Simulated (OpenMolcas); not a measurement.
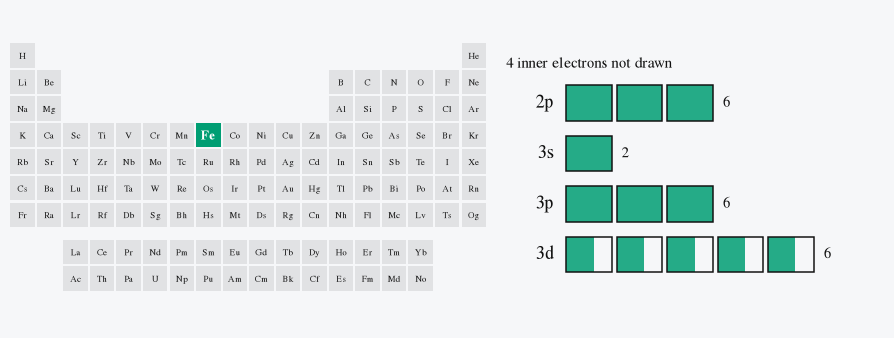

Fig. 1: Left, the place of iron in the periodic table; right, the outer shells of the leading configuration of the lowest level: a box for each of the 2l + 1 orbitals, shaded by the share of the shell that is filled, with the electron count at the right.

Run report: Fe²⁺, multiconfigurational calculation (part 1 of 2)

Fe²⁺, among 3 point charges of −1 e at 1.85 Å, trigonal planar (D3h), whose field is part of the energies. Computed at this level: state-averaged CASSCF, active space 6 electrons in the shell 3d, basis ANO-RCC-VTZP, DKH2 scalar Hamiltonian, spin-orbit coupling by RASSI with atomic mean-field integrals (OpenMolcas).

### The input
```
&GATEWAY
Coord
1

Fe 0.0 0.0 0.0
Basis=ANO-RCC-VTZP
Group=NoSym
NoMove
AngMom=0.0 0.0 0.0
AMFI
XField
3 Angstrom 0
1.850000 0.000000 0.000000 -1.000000
-0.925000 1.602147 0.000000 -1.000000
-0.925000 -1.602147 0.000000 -1.000000
&SEWARD
&RASSCF
FileOrb=start.orb
Symmetry=1
Spin=5
nActEl=6 0 0
Inactive=9
Ras2=5
CIRoot=5 5 1
SDav=5
CIMx=300
Iter=120 100
PrWF=0.3
OrbListing=Nothing
MaxOrb=0
>>> COPY $Project.JobIph JOB001
&RASSCF
FileOrb=start.orb
Symmetry=1
Spin=3
nActEl=6 0 0
Inactive=9
Ras2=5
CIRoot=45 45 1
SDav=45
CIMx=300
Iter=120 100
PrWF=0.3
OrbListing=Nothing
MaxOrb=0
>>> COPY $Project.JobIph JOB002
&RASSCF
FileOrb=start.orb
Symmetry=1
Spin=1
nActEl=6 0 0
Inactive=9
Ras2=5
CIRoot=50 50 1
SDav=50
CIMx=300
Iter=120 100
PrWF=0.3
OrbListing=Nothing
MaxOrb=0
>>> COPY $Project.JobIph JOB003
&RASSI
NrOfJobIphs=3 5 45 50
1 2 3 4 5
1 2 3 4 5 6 7 8 9 10 11 12 13 14 15 16 17 18 19 20 21 22 23 24 25 26 27
28 29 30 31 32 33 34 35 36 37 38 39 40 41 42 43 44 45
1 2 3 4 5 6 7 8 9 10 11 12 13 14 15 16 17 18 19 20 21 22 23 24 25 26 27
28 29 30 31 32 33 34 35 36 37 38 39 40 41 42 43 44 45 46 47 48 49 50
IphNames
JOB001
JOB002
JOB003
EJob
SpinOrbit
DIPRint=1.0
SOCoupling=1000.0
Subsets=2
Property=9
'ANGMOM' 1 'ANGMOM' 2 'ANGMOM' 3 'MLTPL  1' 1 'MLTPL  1' 2 'MLTPL  1' 3
'AMFI' 1 'AMFI' 2 'AMFI' 3
SOProperty=3
'ANGMOM' 1 'ANGMOM' 2 'ANGMOM' 3
```

The file start.orb holds starting orbitals from an earlier step. A driver script formed the levels outside the program, from RASSI's spin-orbit matrix and the active-space energies, averaged over the components of each term or state.

Run as:
```bash
OMP_NUM_THREADS=1 MOLCAS_MEM=1689 MOLCAS_PROJECT=a pymolcas a.inp > a.log  # once for each step of the input, in one work folder
```

### Output (extracts)
```
--- SEWARD ---
Basis set label: FE.ANO-RCC...6S5P3D2F1G.

      Electronic valence basis set:
      ------------------
      Associated Effective Charge  26.000000 au
      Associated Actual Charge     26.000000 au
      Nuclear Model: Point charge

      Shell  nPrim  nBasis  Cartesian Spherical Contaminant
         s      21       6        X
         p      15       5        X
         d      10       3                 X
         f       6       2                 X
         g       4       1                 X
                  Relativistic Douglas-Kroll-Hess integrals:
                    - DKH order of Hamiltonian: 2
                    - DKH order of Properties : 0
                  Atomic mean-field integrals
--- RASSCF ---
Wave function specifications:
      -----------------------------

      Number of closed shell electrons          18
      Number of electrons in active shells       6
      Max number of holes in RAS1 space          0
      Max nr of electrons in RAS3 space          0
      Number of inactive orbitals                9
      Number of active orbitals                  5
      Number of secondary orbitals              45
      Spin quantum number                      2.0
      State symmetry                             1
Orbital specifications:
      -----------------------

      Symmetry species                           1
                                                 a
      Frozen orbitals                            0
      Inactive orbitals                          9
      Active orbitals                            5
      RAS1 orbitals                              0
      RAS2 orbitals                              5
      RAS3 orbitals                              0
      Secondary orbitals                        45
      Deleted orbitals                           0
      Number of basis functions                 59
      Number of CSFs                             5
      Number of root(s) required                 5
      Iter CI   SX   CI       RASSCF       Energy    max ROT     max BLB   max BLB  Level Ln srch  Step   QN
          iter iter root      energy       change     param      element    value   shift minimum  type update
 Nr of preliminary CI iterations:   1
      Total energies have been shifted. Add                -1000.00 au
        1   1   13    0  -272.19330547    0.00E+00  -1.06E-01*  14  31 1  1.73E-01*  0.09   0.00    SX    NO
        2   1   13    0  -272.23554734   -4.22E-02* -4.16E-02    9  23 1  1.56E-01*  0.30   0.00    SX    NO
        3   1   12    0  -272.24631657   -1.08E-02* -2.53E-02    7  21 1 -8.73E-02*  0.17   0.00    SX    NO
        4   1   13    0  -272.24957818   -3.26E-03* -1.85E-02    9  23 1  5.99E-02*  0.25   0.00    SX    NO
        5   1   12    0  -272.25123878   -1.66E-03* -6.81E-03    8  22 1 -3.97E-02*  0.19   0.61    QN   YES
        6   1   10    0  -272.25245347   -1.21E-03*  1.52E-03    8  22 1 -1.07E-03*  0.21   1.02    QN   YES
        7   1    9    0  -272.25245743   -3.95E-06*  9.46E-04   12  15 1 -4.45E-04*  0.21   1.62    LS   YES
        8   1    9    0  -272.25245811   -6.84E-07* -2.46E-04    9  23 1  4.84E-04*  0.21   1.00    QN   YES
        9   1    8    0  -272.25245832   -2.04E-07* -4.20E-05    9  23 1  7.08E-05   0.21   1.15    QN   YES
       10   1    6    0  -272.25245832   -5.28E-09  -6.14E-06   14  21 1  6.93E-06   0.21   1.09    QN   YES
      Convergence after 10 iterations
       11   1    6    0  -272.25245832   -1.99E-10  -6.14E-06    9  23 1 -2.03E-06   0.21   1.09    QN   YES
      Natural orbitals and occupation numbers for root  1
      sym 1:   1.000000   1.000000   2.000000   1.000000   1.000000
      Natural orbitals and occupation numbers for root  2
      sym 1:   1.000000   2.000000   1.000000   1.000000   1.000000
      Natural orbitals and occupation numbers for root  3
      sym 1:   1.000000   1.000000   1.000000   2.000000   1.000000
::    RASSCF root number  1 Total energy:  -1272.26727623
::    RASSCF root number  2 Total energy:  -1272.26107671
::    RASSCF root number  3 Total energy:  -1272.26107671
::    RASSCF root number  4 Total energy:  -1272.23643097
::    RASSCF root number  5 Total energy:  -1272.23643097
--- RASSCF ---
Wave function specifications:
      -----------------------------

      Number of closed shell electrons          18
      Number of electrons in active shells       6
      Max number of holes in RAS1 space          0
      Max nr of electrons in RAS3 space          0
      Number of inactive orbitals                9
      Number of active orbitals                  5
      Number of secondary orbitals              45
      Spin quantum number                      1.0
      State symmetry                             1
Orbital specifications:
      -----------------------

      Symmetry species                           1
                                                 a
      Frozen orbitals                            0
      Inactive orbitals                          9
      Active orbitals                            5
      RAS1 orbitals                              0
      RAS2 orbitals                              5
      RAS3 orbitals                              0
      Secondary orbitals                        45
      Deleted orbitals                           0
      Number of basis functions                 59
      Number of CSFs                            45
      Number of root(s) required                45
      Iter CI   SX   CI       RASSCF       Energy    max ROT     max BLB   max BLB  Level Ln srch  Step   QN
          iter iter root      energy       change     param      element    value   shift minimum  type update
 Nr of preliminary CI iterations:   1
      Total energies have been shifted. Add                -1000.00 au
        1   1   12    0  -272.09652078    0.00E+00  -1.12E-02   14  31 1 -1.88E-02*  0.21   0.00    SX    NO
        2   1   12    0  -272.09714821   -6.27E-04*  3.75E-03    7  23 1 -1.90E-02*  0.19   0.00    SX    NO
        3   1   11    0  -272.09725155   -1.03E-04*  3.17E-03    7  23 1  9.37E-03*  0.20   0.00    SX    NO
        4   1   11    0  -272.09729686   -4.53E-05* -2.17E-03    9  21 1 -7.47E-03*  0.19   0.00    SX    NO
        5   1   11    0  -272.09731832   -2.15E-05* -8.94E-04    7  23 1  5.08E-03*  0.20   0.59    LS   YES
        6   1    9    0  -272.09733967   -2.13E-05*  1.93E-04   12  15 1 -1.26E-04*  0.19   1.00    QN   YES
        7   1    7    0  -272.09733974   -7.77E-08*  1.39E-04   12  15 1 -5.85E-05   0.19   1.72    LS   YES
        8   1    6    0  -272.09733976   -1.65E-08* -2.10E-05    7  23 1  2.64E-05   0.19   1.00    QN   YES
        9   1    5    0  -272.09733976   -2.14E-09  -9.09E-06    7  23 1  1.17E-05   0.19   1.37    QN   YES
      Convergence after  9 iterations
       10   1    5    0  -272.09733976   -2.02E-10  -9.09E-06   14  21 1  5.91E-07   0.19   1.37    QN   YES
      Natural orbitals and occupation numbers for root  1
      sym 1:   1.000691   1.500000   1.000000   1.500000   0.999309
      Natural orbitals and occupation numbers for root  2
      sym 1:   0.999309   1.500000   1.000000   1.500000   1.000691
      Natural orbitals and occupation numbers for root  3
      sym 1:   1.052178   1.000230   1.895647   0.999771   1.052174
::    RASSCF root number  1 Total energy:  -1272.15929507
::    RASSCF root number  2 Total energy:  -1272.15929507
::    RASSCF root number  3 Total energy:  -1272.15860419
::    RASSCF root number  4 Total energy:  -1272.15860419
::    RASSCF root number  5 Total energy:  -1272.15802261
::    RASSCF root number  6 Total energy:  -1272.15802202
::    RASSCF root number  7 Total energy:  -1272.15521800
::    RASSCF root number  8 Total energy:  -1272.15521800
::    RASSCF root number  9 Total energy:  -1272.15228869
::    RASSCF root number 10 Total energy:  -1272.15228869
::    RASSCF root number 11 Total energy:  -1272.15187255
::    RASSCF root number 12 Total energy:  -1272.14610524
::    RASSCF root number 13 Total energy:  -1272.14610524
::    RASSCF root number 14 Total energy:  -1272.14406578
::    RASSCF root number 15 Total energy:  -1272.14387453
::    RASSCF root number 16 Total energy:  -1272.14387453
::    RASSCF root number 17 Total energy:  -1272.13887779
::    RASSCF root number 18 Total energy:  -1272.13887779
::    RASSCF root number 19 Total energy:  -1272.13616552
::    RASSCF root number 20 Total energy:  -1272.13606159
::    RASSCF root number 21 Total energy:  -1272.13212538
::    RASSCF root number 22 Total energy:  -1272.13046369
::    RASSCF root number 23 Total energy:  -1272.12372856
::    RASSCF root number 24 Total energy:  -1272.12372856
::    RASSCF root number 25 Total energy:  -1272.11987596
::    RASSCF root number 26 Total energy:  -1272.11987596
::    RASSCF root number 27 Total energy:  -1272.11860496
::    RASSCF root number 28 Total energy:  -1272.11856997
::    RASSCF root number 29 Total energy:  -1272.11595014
::    RASSCF root number 30 Total energy:  -1272.11595014
--- RASSCF ---
Wave function specifications:
      -----------------------------

      Number of closed shell electrons          18
      Number of electrons in active shells       6
      Max number of holes in RAS1 space          0
      Max nr of electrons in RAS3 space          0
      Number of inactive orbitals                9
      Number of active orbitals                  5
      Number of secondary orbitals              45
      Spin quantum number                      0.0
      State symmetry                             1
Orbital specifications:
      -----------------------

      Symmetry species                           1
                                                 a
      Frozen orbitals                            0
      Inactive orbitals                          9
      Active orbitals                            5
      RAS1 orbitals                              0
      RAS2 orbitals                              5
      RAS3 orbitals                              0
      Secondary orbitals                        45
      Deleted orbitals                           0
      Number of basis functions                 59
      Number of CSFs                            50
      Number of root(s) required                50
      Iter CI   SX   CI       RASSCF       Energy    max ROT     max BLB   max BLB  Level Ln srch  Step   QN
          iter iter root      energy       change     param      element    value   shift minimum  type update
 Nr of preliminary CI iterations:   1
      Total energies have been shifted. Add                -1000.00 au
        1   1   11    0  -272.02019337    0.00E+00   5.40E-03   14  31 1 -9.23E-03*  0.19   0.00    SX    NO
        2   1   11    0  -272.02035096   -1.58E-04* -1.90E-03    7  23 1 -9.70E-03*  0.18   0.00    SX    NO
        3   1   11    0  -272.02037759   -2.66E-05* -1.61E-03    7  23 1  5.00E-03*  0.19   0.00    SX    NO
        4   1   11    0  -272.02038974   -1.22E-05*  1.13E-03    7  23 1 -4.02E-03*  0.18   0.00    SX    NO
        5   1   10    0  -272.02039584   -6.10E-06*  4.73E-04    7  23 1  2.81E-03*  0.19   0.58    LS   YES
        6   1    8    0  -272.02040245   -6.61E-06* -9.40E-05   12  15 1 -6.08E-05   0.18   1.00    QN   YES
        7   1    6    0  -272.02040248   -2.18E-08*  8.15E-05   12  15 1 -2.88E-05   0.18   1.77    QN   YES
        8   1    5    0  -272.02040248   -5.65E-09  -3.20E-06    7  23 1  5.70E-06   0.18   1.02    QN   YES
      Convergence after  8 iterations
        9   1    5    0  -272.02040248   -3.82E-11  -3.20E-06    7  23 1  1.59E-06   0.18   1.02    QN   YES
      Natural orbitals and occupation numbers for root  1
      sym 1:   1.000001   1.000001   1.000001   1.999997   1.000001
      Natural orbitals and occupation numbers for root  2
      sym 1:   1.000000   1.000000   1.000000   2.000000   1.000000
      Natural orbitals and occupation numbers for root  3
      sym 1:   1.499992   1.499985   1.001902   1.000021   0.998100
::    RASSCF root number  1 Total energy:  -1272.11518164
::    RASSCF root number  2 Total energy:  -1272.11518142
::    RASSCF root number  3 Total energy:  -1272.10959432
::    RASSCF root number  4 Total energy:  -1272.10959432
::    RASSCF root number  5 Total energy:  -1272.10490973
::    RASSCF root number  6 Total energy:  -1272.10490973
::    RASSCF root number  7 Total energy:  -1272.10392864
::    RASSCF root number  8 Total energy:  -1272.10293574
::    RASSCF root number  9 Total energy:  -1272.10293574
::    RASSCF root number 10 Total energy:  -1272.10160660
::    RASSCF root number 11 Total energy:  -1272.10152837
::    RASSCF root number 12 Total energy:  -1272.10114513
::    RASSCF root number 13 Total energy:  -1272.10114513
::    RASSCF root number 14 Total energy:  -1272.09090561
::    RASSCF root number 15 Total energy:  -1272.09090561
::    RASSCF root number 16 Total energy:  -1272.09083582
::    RASSCF root number 17 Total energy:  -1272.09083582
::    RASSCF root number 18 Total energy:  -1272.09057921
::    RASSCF root number 19 Total energy:  -1272.09011923
::    RASSCF root number 20 Total energy:  -1272.09003798
::    RASSCF root number 21 Total energy:  -1272.08741773
::    RASSCF root number 22 Total energy:  -1272.08741773
::    RASSCF root number 23 Total energy:  -1272.07341815
::    RASSCF root number 24 Total energy:  -1272.06757851
::    RASSCF root number 25 Total energy:  -1272.06757851
::    RASSCF root number 26 Total energy:  -1272.05140682
::    RASSCF root number 27 Total energy:  -1272.05140682
::    RASSCF root number 28 Total energy:  -1272.04149455
::    RASSCF root number 29 Total energy:  -1272.04147536
::    RASSCF root number 30 Total energy:  -1272.03675702
```

(Continued in part 2.) Outcome of the run: converged.

Cost: the OpenMolcas run behind this needed 24 s on one thread (processor not recorded).
